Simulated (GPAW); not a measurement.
## ScHO2 (R-3m): the O K absorption edge

What does one-electron theory with a core hole give for the O K edge of ScHO2 (R-3m)?

Program: GPAW 26.7.0. Level of theory: X-ray absorption from dipole matrix elements to empty bands, plane-wave PAW LDA. Results are calculated unless marked as measured.

## Step 1: Set-up

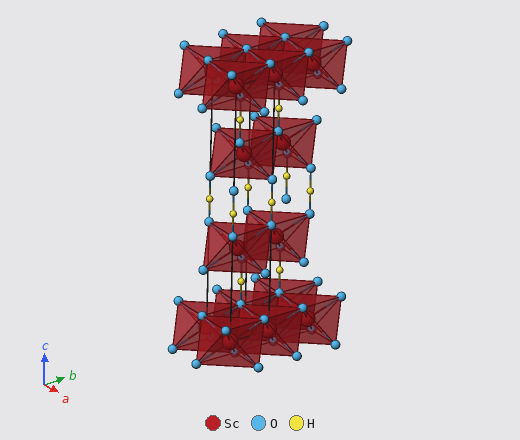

The starting structure, seen slightly off an axis (scandium red, oxygen blue, hydrogen yellow). 1×2×1 cells are drawn. This picture shows the conventional cell, with its axes. Some periodic images of atoms are drawn too.

Coordinates:

```cif
data_structure
_symmetry_space_group_name_H-M 'R-3m:H'
_symmetry_Int_Tables_number 166
_cell_length_a 3.2332
_cell_length_b 3.2332
_cell_length_c 13.5928
_cell_angle_alpha 90.000
_cell_angle_beta 90.000
_cell_angle_gamma 120.000
_cell_volume 123.05
loop_
_atom_site_label
_atom_site_type_symbol
_atom_site_symmetry_multiplicity
_atom_site_Wyckoff_symbol
_atom_site_fract_x
_atom_site_fract_y
_atom_site_fract_z
_atom_site_occupancy
Sc1 Sc 3 a 0.00000 0.00000 0.00000 1
O1 O 6 c 0.66667 0.33333 0.74363 1
H1 H 3 b 0.66667 0.33333 0.83333 1
```

## Step 2: Ground state of the crystal

A plain self-consistent run shows whether there is a gap, which decides the set-up of the core-hole run.

scf.py

```python
import numpy as np
from ase import Atoms
from ase.parallel import parprint, paropen
from gpaw import GPAW, PW, FermiDirac, Mixer, MixerDif, setup_paths
from gpaw.test import gen
setup_paths.insert(0, '.')
gen('O', name='nch1s', xcname='LDA', corehole=(1, 0, 0), write_xml=True)
from gpaw.mpi import world
world.barrier()

atoms = Atoms('ScO2H',
    cell=[[1.61658904, 0.93333812, 4.53092416],
     [-1.61658904, 0.93333812, 4.53092416],
     [0, -1.86667624, 4.53092416]],
    scaled_positions=[[0, 0, 0],
     [0.410299, 0.410299, 0.410299],
     [0.589701, 0.589701, 0.589701],
     [0.5, 0.5, 0.5]],
    pbc=True)
atoms.calc = calc = GPAW(legacy_gpaw=True, mode=PW(500, force_complex_dtype=True), xc='LDA', setups={1: 'nch1s'},
    kpts={'size': (9, 9, 9), 'gamma': True}, occupations=FermiDirac(0.05),
    charge=0, mixer=Mixer(0.1, 5, 50), maxiter=150,
    convergence={'density': 0.0001, 'eigenstates': 1e-6}, txt='scf.txt')
energy = atoms.get_potential_energy() + calc.get_reference_energy()
ef = calc.get_fermi_level()
out = dict(energy=energy, fermi=ef, forces=atoms.get_forces().tolist())
parprint(f'all-electron energy {energy:.4f} eV, Fermi level {ef:.4f} eV')
ev = np.array([[calc.get_eigenvalues(k, s) for k in range(len(calc.get_ibz_k_points()))] for s in range(calc.get_number_of_spins())])
out['homo'], out['lumo'], out['counts'] = ev[ev < ef].max(), ev[ev > ef].min(), sorted(set((ev < ef).sum((0, 2)).tolist()))
out['filled'] = (ev[:, 0] < ef).sum(1).tolist()
import json
with paropen('out.json', 'w') as f:
    json.dump(out, f)
```

On the command line:

```
> OMP_NUM_THREADS=1 mpirun -n 4 gpaw python scf.py
```

Numbers of over 12 decimals in the logs are rounded to 6 here.

What it wrote:

```text
Input parameters:
  convergence: {density: 0.0001,
                eigenstates: 1e-06}
  kpts: {gamma: True,
         size: (9, 9, 9)}
  maxiter: 150
  mixer: {backend: pulay,
          beta: 0.1,
          method: separate,
          nmaxold: 5,
          weight: 50}
  mode: {ecut: 500.0,
         force_complex_dtype: True,
         name: pw}
  occupations: {fixmagmom: False,
                name: fermi-dirac,
                width: 0.05}
  setups: {1: nch1s}

Initialize ...

[... PAW data sets ...]

Reference energy: -24809.573307  # eV

Spin-paired calculation

[... convergence settings ...]
Symmetries present (total): 2
  [... symmetry matrices ...]

729 k-points: 9 x 9 x 9 Monkhorst-Pack grid
205 k-points in the irreducible part of the Brillouin zone
       k-points in crystal coordinates                weights
   0:     0.00000000    0.00000000    0.00000000          1/729
   1:     0.00000000    0.00000000    0.11111111          2/729
   2:     0.00000000    0.00000000    0.22222222          2/729
   3:     0.00000000    0.00000000    0.33333333          2/729
   4:     0.00000000    0.00000000    0.44444444          2/729
   5:     0.11111111   -0.11111111    0.00000000          2/729
   6:     0.11111111   -0.11111111    0.11111111          4/729
   7:     0.11111111   -0.11111111    0.22222222          4/729
   8:     0.11111111   -0.11111111    0.33333333          4/729
   9:     0.11111111   -0.11111111    0.44444444          4/729
          ...
 204:     0.44444444    0.44444444    0.44444444          2/729

Wave functions: Plane wave expansion
  Cutoff energy: 500.000 eV
  Number of coefficients (min, max): 1022, 1051
  Pulay-stress correction: 0.000000 eV/Ang^3 (de/decut=0.000000)
  Using FFTW library
  Wavefunction extrapolation:
    Improved wavefunction reuse through dual PAW basis

Occupation numbers: Fermi-Dirac:
  width: 0.0500  # eV

Eigensolver
   Davidson(niter=2)

Densities:
  Coarse grid: 27*27*27 grid
  Fine grid: 54*54*54 grid
  Total Charge: 0.000000

Density mixing:
  Method: separate
  Backend: pulay
  Linear mixing parameter: 0.1
  old densities: 5
  Width of damping distribution: 1.1
  Damping of long wavelength oscillations: 50

[... Hamiltonian set-up ...]
Number of atoms: 4
Number of atomic orbitals: 22
Number of bands in calculation: 19
Number of valence electrons: 24
Bands to converge: occupied

... initialized

Initializing position-dependent things.

Density initialized from atomic densities
Creating initial wave functions:
  19 bands from LCAO basis set

       O

       H

       O

       Sc

Atomic positions and initial magnetic moments

Positions:
   0 Sc     0.000000    0.000000    0.000000    ( 0.0000,  0.0000,  0.0000)
   1 O     -0.000000   -0.000000    5.577101    ( 0.0000,  0.0000,  0.0000)
   2 O      0.000000   -0.000000    8.015672    ( 0.0000,  0.0000,  0.0000)
   3 H      0.000000    0.000000    6.796386    ( 0.0000,  0.0000,  0.0000)

Unit cell:
           periodic     x           y           z      points  spacing
  1. axis:    yes    1.616589    0.933338    4.530924    27     0.1016
  2. axis:    yes   -1.616589    0.933338    4.530924    27     0.1016
  3. axis:    yes    0.000000   -1.866676    4.530924    27     0.1016

  Lengths:   4.900383   4.900383   4.900383
  Angles:   38.524240  38.524240  38.524240

Effective grid spacing dv^(1/3) = 0.1277

iter:   1   -33.408968
iter:   2   -31.912731   -0.25  -0.92
iter:   3   -30.509604   -0.24  -1.03
iter:   4   -30.619572   -1.01  -1.37
iter:   5   -30.528166   -1.35  -1.37
iter:   6   -30.477557   -1.43  -1.73
iter:   7   -30.462406   -1.93  -2.05
iter:   8   -30.460877   -2.78  -2.31
iter:   9   -30.459621c  -2.93  -2.68
iter:  10   -30.459861c  -3.79  -2.96
iter:  11   -30.459705c  -4.04  -3.05
iter:  12   -30.459705c  -4.32  -3.46
iter:  13   -30.459704c  -4.77  -3.56
iter:  14   -30.459704c  -5.30  -3.63
iter:  15   -30.459704c  -5.72  -3.77
iter:  16   -30.459704c  -6.22c -4.00
iter:  17   -30.459704c  -6.65c -4.16c

Converged after 17 iterations.

Dipole moment: (0.000000, -0.000000, -0.000000) |e|*Ang

Energy contributions relative to reference atoms: (reference = -24809.573307)

Kinetic:        +16.658526
Potential:      -20.439567
External:        +0.000000
XC:             -26.835064
Entropy (-ST):   -0.000000
Local:           +0.156402
SIC:             +0.000000
--------------------------
Free energy:    -30.459704
Extrapolated:   -30.459704

Showing only first 2 kpts
 Kpt  Band  Eigenvalues  Occupancy
  0    10      2.19612    2.00000
  0    11      2.60289    2.00000
  0    12      7.24277    0.00000
  0    13      7.45447    0.00000

  1    10      2.09600    2.00000
  1    11      2.66591    2.00000
  1    12      7.29565    0.00000
  1    13      7.51166    0.00000

Fermi level: 3.91793

Gap: 3.871 eV
Transition (v -> c):
  (s=0, k=5, n=11, [0.11, -0.11, 0.00]) -> (s=0, k=168, n=12, [0.44, 0.00, 0.44])
Direct/indirect transitions are different
Direct gap: 4.295 eV
Transition at: (s=0, k=6, n=11, [0.11, -0.11, 0.11])

Forces in eV/Ang:
  0 Sc    0.00000   -0.00000   -0.00000
  1 O     0.00000   -0.00000   -0.47524
  2 O     0.00000    0.00000    0.47524
  3 H     0.00000    0.00000    0.00000
Scalar-relativistic atomic LDA calculation for O (Oxygen, Z=8)
Core hole in 1s state (1s occupation: 2.0)
300 radial gridpoints.
|------------------------------------------------|
|------------------------------------------------|
[... the atom generator's iteration count ...]

Energy contributions:
-------------------------
Kinetic:      +74.266897
XC:            -7.772280
Potential:   -141.018865
-------------------------
Total:        -74.524248

state      eigenvalue         ekin         rmax
-----------------------------------------------
1s^2.0 :   -18.772897    28.821965        0.130
2s^2.0 :    -0.872866     3.204810        0.874
2p^4.0 :    -0.337925     2.553337        0.813
-----------------------------------------------
(units: Bohr and Hartree)

Generating PAW setup
Kinetic energy of the core from tauc = 57.689706
Cutoffs:
rc(s)=1.300
rc(p)=1.130
rc(d)=1.170
rc(vbar)=1.300
rc(comp)=1.260
rc(nct)=1.300

Kinetic energy of the core states: 57.643930
Charge: 0.0
Core electrons: 2.0
Valence electrons: 6.0
Pseudo-core charge: 0.000776
Shape function alpha=6.299
Pseudo-electron charge 5.666261
state    eigenvalue         norm
--------------------------------
2s(2) :    -0.872866     1.079797
*s    :     0.127134
2p(4) :    -0.337925     0.876472
*p    :     0.662075
*d    :     0.000000
--------------------------------

Diagonalizing with gridspacing h=0.050

state   all-electron     PAW
-------------------------------
2s:      -0.872866    -0.873954
2p:      -0.337925    -0.341740
*d:                    0.050276
*f:                    0.077289
-------------------------------
all-electron energy -24840.0330 eV, Fermi level 3.9179 eV
```

Run time: 42 s. Hardware: 4 MPI ranks of AMD EPYC 7R13 (Zen 3), shared host; peak memory 0.23 GiB.

The mesh shows a gap of 3.87 eV, so the hole is first treated in a charged cell, without the excited electron.

## Step 3: Spectrum without a core hole, O atom 2

Without a hole the spectrum is the empty density of states of the right symmetry on the absorber, weighted by matrix elements. It needs only the small cell and serves as the baseline. The data set with a hole of occupation 0 only carries the core orbital.

The absorber has 1 H at 1.22 Å and 3 Sc at 2.14 Å (distorted tetrahedral, site symmetry 3m).

xas.py

```python
import numpy as np
from ase import Atoms
from ase.parallel import parprint, paropen
from gpaw import GPAW, PW, FermiDirac, Mixer, MixerDif, setup_paths
from gpaw.test import gen
setup_paths.insert(0, '.')
gen('O', name='nch1s', xcname='LDA', corehole=(1, 0, 0), write_xml=True)
from gpaw.mpi import world
world.barrier()

atoms = Atoms('ScO2H',
    cell=[[1.61658904, 0.93333812, 4.53092416],
     [-1.61658904, 0.93333812, 4.53092416],
     [0, -1.86667624, 4.53092416]],
    scaled_positions=[[0, 0, 0],
     [0.410299, 0.410299, 0.410299],
     [0.589701, 0.589701, 0.589701],
     [0.5, 0.5, 0.5]],
    pbc=True)
atoms.calc = calc = GPAW(legacy_gpaw=True, mode=PW(500, force_complex_dtype=True), xc='LDA', setups={1: 'nch1s'},
    kpts={'size': (9, 9, 9), 'gamma': True}, occupations=FermiDirac(0.02),
    charge=0, mixer=Mixer(0.1, 5, 50), maxiter=150,
    convergence={'density': 0.0001, 'eigenstates': 1e-6}, txt='scf.txt')
energy = atoms.get_potential_energy() + calc.get_reference_energy()
ef = calc.get_fermi_level()
out = dict(energy=energy, fermi=ef, forces=atoms.get_forces().tolist())
parprint(f'all-electron energy {energy:.4f} eV, Fermi level {ef:.4f} eV')
ev = np.array([[calc.get_eigenvalues(k, s) for k in range(len(calc.get_ibz_k_points()))] for s in range(calc.get_number_of_spins())])
out['homo'], out['lumo'], out['counts'] = ev[ev < ef].max(), ev[ev > ef].min(), sorted(set((ev < ef).sum((0, 2)).tolist()))
out['filled'] = (ev[:, 0] < ef).sum(1).tolist()

from ase.units import Ha
from gpaw.xas import dipole_matrix_elements
nb = int(calc.get_number_of_electrons() / 2) + 33
top = nb
nscf = calc.fixed_density(kpts={'size': (8, 8, 8), 'gamma': True},
    convergence={'eigenstates': 1.0}, txt='nscf.txt')
nscf.diagonalize_full_hamiltonian(nbands=nb)
cell = atoms.cell.array
ops = [cell.T @ U.T @ np.linalg.inv(cell.T) for U in nscf.wfs.kd.symmetry.op_scc]
filled = [12]  # bands filled in the ground state, by spin
E = np.arange(-25, 34, 0.1)
fwhm = np.interp(E, [4, 25], [0.9, 3.5])
Y, X, zero, highest = 0, 0, 1e9, 1e9
for spin in range(nscf.get_number_of_spins()):
    wfs = nscf.wfs
    mine = wfs.bd.get_slice()  # this rank's bands
    A = dipole_matrix_elements(wfs.setups[1])
    eps = np.zeros((wfs.kd.nibzkpts, nb))
    d = np.zeros((3, A.shape[1], wfs.kd.nibzkpts, nb), complex)
    for kpt in wfs.kpt_u:
        if kpt.s == spin and 1 in kpt.P_ani:
            eps[kpt.k, mine] = kpt.eps_n * Ha
            d[:, :, kpt.k, mine] = (kpt.weight * wfs.nspins / 2) ** 0.5 * np.inner(A, kpt.P_ani[1])
    world.sum(eps)
    world.sum(d)
    T = np.einsum('amkn,bmkn->abkn', d, d.conj()).real
    T = sum(np.einsum('ai,ijkn,bj->abkn', R, T, R) for R in ops) / len(ops)
    empty = np.ones_like(eps, bool) & (np.arange(nb) >= filled[spin])
    zero, highest = min(zero, eps[empty].min()), min(highest, eps[:, top - 1].min())
    lines = [(eps, T, empty)] if spin == 0 else lines + [(eps, T, empty)]
for eps, T, empty in lines:
    f = np.einsum('aakn->akn', T).reshape(3, -1)
    x = eps.ravel() - zero
    w = np.interp(x, E, fwhm) / 2.35482
    g = np.exp(-0.5 * ((E[:, None] - x) / w) ** 2) / (w * (2 * np.pi) ** 0.5)
    Y = Y + (f * empty.ravel()) @ g.T
    X = X + (f * ~empty.ravel()) @ g.T
out.update(E=E.round(2).tolist(), xas=Y.tolist(), xes=X.tolist(), zero=zero, valid=highest - zero, nk=len(eps), nb=nb)
for i in range(0, len(E), 10):
    parprint(f'{E[i]:7.2f}', *(f'{v:10.3e}' for v in Y[:, i]))
import json
with paropen('out.json', 'w') as f:
    json.dump(out, f)
```

On the command line:

```
> OMP_NUM_THREADS=1 mpirun -n 4 gpaw python xas.py
```

What it wrote:

```text
Input parameters:
  convergence: {density: 0.0001,
                eigenstates: 1e-06}
  kpts: {gamma: True,
         size: (9, 9, 9)}
  maxiter: 150
  mixer: {backend: pulay,
          beta: 0.1,
          method: separate,
          nmaxold: 5,
          weight: 50}
  mode: {ecut: 500.0,
         force_complex_dtype: True,
         name: pw}
  occupations: {fixmagmom: False,
                name: fermi-dirac,
[...]
*p    :     0.662075
*d    :     0.000000
--------------------------------

Diagonalizing with gridspacing h=0.050

state   all-electron     PAW
-------------------------------
2s:      -0.872866    -0.873954
2p:      -0.337925    -0.341740
*d:                    0.050276
*f:                    0.077289
-------------------------------
all-electron energy -24840.0330 eV, Fermi level 3.4179 eV
[...]
32.00  6.965e-05  6.965e-05  6.865e-05
  33.00  5.955e-05  5.955e-05  7.219e-05
[key lines of the parts left out:]
Converged after 17 iterations.
Dipole moment: (0.000000, -0.000000, -0.000000) |e|*Ang
Free energy:    -30.459704
Fermi level: 3.41793
```

The job ended after 1.8 min (4 MPI ranks; peak memory 0.4 GiB).

The O K spectrum, O atom 2, no core hole (energy from the lowest empty level; intensity scaled to a mean of 1 over the first 20 eV; polarised curves are means over the symmetry-equivalent atoms):

```
E (eV)  isotropic  ε ⊥ c  ε ∥ c
  -2.0       0.00   0.00   0.00
  -0.5       0.04   0.03   0.05
   1.0       1.17   1.15   1.20
   2.5       0.32   0.35   0.27
   4.0       1.83   2.26   0.95
   5.5       0.96   1.09   0.71
   7.0       0.93   1.18   0.42
   8.5       0.84   0.89   0.74
  10.0       1.42   0.83   2.61
  11.5       1.94   1.10   3.61
  13.0       1.21   0.89   1.84
  14.5       0.80   0.76   0.87
  16.0       0.81   0.85   0.71
  17.5       0.52   0.47   0.61
  19.0       0.45   0.43   0.48
  20.5       0.55   0.60   0.46
  22.0       0.54   0.58   0.45
  23.5       0.51   0.57   0.40
  25.0       0.53   0.62   0.35
  26.5       0.66   0.80   0.37
  28.0       0.83   1.05   0.40
  29.5       0.90   1.11   0.47
  31.0       0.82   0.91   0.63
```

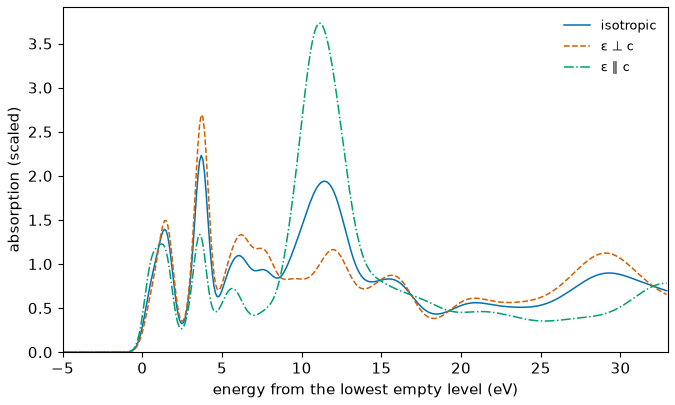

The O K edge, O atom 2, no core hole: main maxima at 1.4, 3.7 and 11.4 eV.

Main maxima below 24 eV (height): 1.4 eV (1.39), 3.7 eV (2.23), 6.1 eV (1.10), 11.4 eV (1.94) and 20.9 eV (0.56). A K edge sees empty p states; the first features are O p mixed into the empty d states of the Sc neighbours, and the broad ones above probably into the cations' higher empty bands.

The same matrix elements for filled bands give the O K emission of O atom 2 (ground-state approximation; energy from the lowest empty level, largest value 1):

```
E (eV)  emission
 -24.0      0.00
 -22.5      0.00
 -21.0      0.00
 -19.5      0.00
 -18.0      0.00
 -16.5      0.00
 -15.0      0.00
 -13.5      0.00
 -12.0      0.00
 -10.5      0.01
  -9.0      0.30
  -7.5      0.08
  -6.0      0.89
  -4.5      0.82
  -3.0      0.00
  -1.5      0.00
   0.0      0.00
   1.5      0.00
   3.0      0.00
```

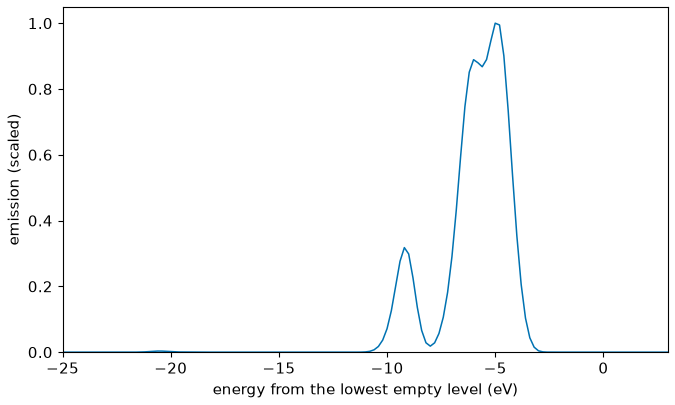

X-ray emission from the filled bands.

Emission maxima: -9.2 eV (0.32) and -5.0 eV (1.00).

## Step 4: Supercell without a hole, the energy reference

The photon energy needs a difference of total energies, so the cell and mesh of the coming hole run are first run without a hole.

Changes to scf.py since step 2:

```diff
@@ -10,13 +10,25 @@
 
-atoms = Atoms('ScO2H',
-    cell=[[1.61658904, 0.93333812, 4.53092416],
-     [-1.61658904, 0.93333812, 4.53092416],
-     [0, -1.86667624, 4.53092416]],
+atoms = Atoms('Sc4O8H4',
+    cell=[[0, -3.73335248, -4.53092416],
+     [-3.23317809, 1.86667624, -4.53092416],
+     [3.23317809, 1.86667624, -4.53092416]],
     scaled_positions=[[0, 0, 0],
+     [0.5, 0.5, 0],
+     [0.5, 0, 0.5],
+     [0, 0.5, 0.5],
+     [0.589701, 0.589701, 0.589701],
+     [0.089701, 0.089701, 0.589701],
+     [0.089701, 0.589701, 0.089701],
+     [0.589701, 0.089701, 0.089701],
      [0.410299, 0.410299, 0.410299],
-     [0.589701, 0.589701, 0.589701],
-     [0.5, 0.5, 0.5]],
+     [0.910299, 0.910299, 0.410299],
+     [0.910299, 0.410299, 0.910299],
+     [0.410299, 0.910299, 0.910299],
+     [0.5, 0.5, 0.5],
+     [0, 0, 0.5],
+     [0, 0.5, 0],
+     [0.5, 0, 0]],
     pbc=True)
-atoms.calc = calc = GPAW(legacy_gpaw=True, mode=PW(500, force_complex_dtype=True), xc='LDA', setups={1: 'nch1s'},
-    kpts={'size': (9, 9, 9), 'gamma': True}, occupations=FermiDirac(0.05),
+atoms.calc = calc = GPAW(legacy_gpaw=True, mode=PW(500, force_complex_dtype=True), xc='LDA', setups={4: 'nch1s'},
+    kpts={'size': (4, 4, 4), 'gamma': True}, occupations=FermiDirac(0.02),
     charge=0, mixer=Mixer(0.1, 5, 50), maxiter=150,
```

On the command line:

```
> OMP_NUM_THREADS=1 mpirun -n 4 gpaw python scf.py
```

What it wrote:

```text
Input parameters:
  convergence: {density: 0.0001,
                eigenstates: 1e-06}
  kpts: {gamma: True,
         size: (4, 4, 4)}
  maxiter: 150
  mixer: {backend: pulay,
          beta: 0.1,
          method: separate,
          nmaxold: 5,
          weight: 50}
  mode: {ecut: 500.0,
         force_complex_dtype: True,
         name: pw}
  occupations: {fixmagmom: False,
                name: fermi-dirac,
[...]
--------------------------------
2s(2) :    -0.872866     1.079797
*s    :     0.127134
2p(4) :    -0.337925     0.876472
*p    :     0.662075
*d    :     0.000000
--------------------------------

Diagonalizing with gridspacing h=0.050

state   all-electron     PAW
-------------------------------
2s:      -0.872866    -0.873954
2p:      -0.337925    -0.341740
*d:                    0.050276
*f:                    0.077289
-------------------------------
all-electron energy -99360.1451 eV, Fermi level 3.7676 eV
[key lines of the parts left out:]
Converged after 24 iterations.
Dipole moment: (-0.000000, 0.000000, -0.000000) |e|*Ang
Free energy:   -121.851846
Fermi level: 3.76764
```

It took 40 s on 4 MPI ranks; peak memory 0.32 GiB; 2.7 min of CPU time.

Reference energy: -99360.145 eV with the cores included.

(Continued in part 2 of 3.)

[Banner, clock and machine lines of the logs are left out without a mark of their own.]

[Logs are printed without paths, hosts, clocks, repeated set-up lines and the standing remarks that a program may print on its own settings, such as how far it seeks lower states.]

[Hosts, paths, dates, database ids (printed as entryN), source tags and the programs' standing remarks are cut or masked in the printed files.]

[Lists of maxima count a maximum above −3 eV only where it reaches 4 % of the highest in the window and stands out from its surroundings by 2 % of it (1.5 % where it reaches 55 %); shoulders and weaker maxima are passed over, and of the rest the first, up to two pre-edge ones and the few strongest are named.]
